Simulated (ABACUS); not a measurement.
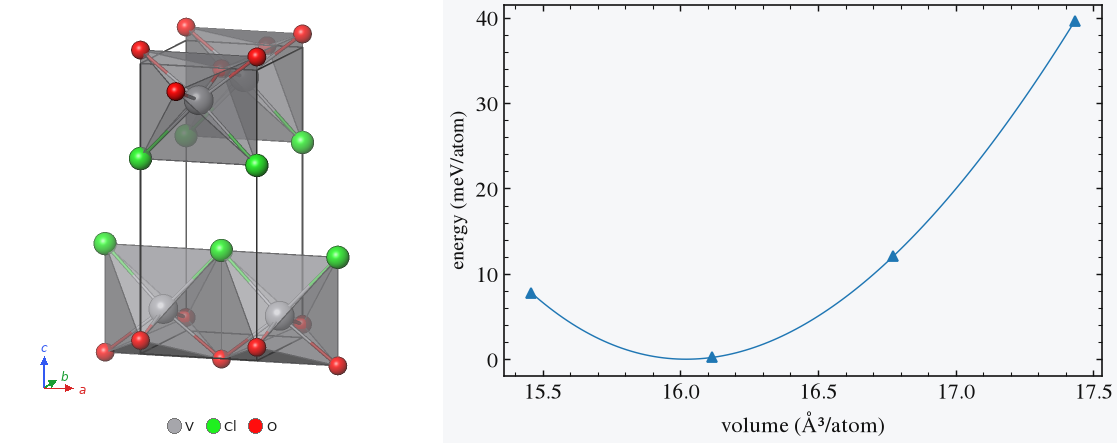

The plot gives the computed energy against volume for VClO, space group Pmmn (No. 59). The conventional cell is drawn beside the plot.

Structure:
```xyz
6
Lattice="3.3000 0.0000 0.0000 0.0000 3.7800 0.0000 0.0000 0.0000 7.9100" Properties=species:S:1:pos:R:3 pbc="T T T"
V     1.6500    0.0000    7.0019
V     0.0000    1.8900    0.9081
Cl    0.0000    0.0000    5.3163
Cl    1.6500    1.8900    2.5937
O     0.0000    0.0000    0.3623
O     1.6500    1.8900    7.5477
```

Calculation (ABACUS 3.10.1): DFT in plane waves or numerical atomic orbitals with pseudopotentials, collinear spins; energies at scaled volumes of the given cell, shape and fractions fixed, counted from the fit's minimum, third-order Birch-Murnaghan fit. Level: PBEsol, collinear spin.

k mesh 6×6×3; occupations Fermi–Dirac; smearing width 0.05 eV; potentials PseudoDojo NC SR 0.4.1 PBEsol standard; wave cutoff 1143 eV; density cutoff 4572 eV; program settings basis pw.

From this curve and the settings, what does the calculation give for the pressure at the same points?

The pressure falls from 4.57 GPa at volume 15.46 Å³/atom to −8.35 GPa at 17.43 Å³/atom, and changes sign near 16.03 Å³/atom.

| volume (Å³/atom) | pressure (GPa) |
| --- | --- |
| 15.46 | 4.57 |
| 16.12 | −0.71 |
| 16.77 | −4.95 |
| 17.43 | −8.35 |

Caveats: shape and atomic fractions are frozen while scaling, which makes layered, chain and framework solids too stiff.

Run times: 5 timed runs behind this (PBEsol equation of state; inputs of 6 atoms) needed 72 s to 5.3 min of wall time each (median 84 s), on 4 MPI ranks of Intel Xeon 6975P-C (Granite Rapids). Launch command: `OMP_NUM_THREADS=1 mpirun -np 4 abacus > log`. The hosts were shared, so the times are rough.
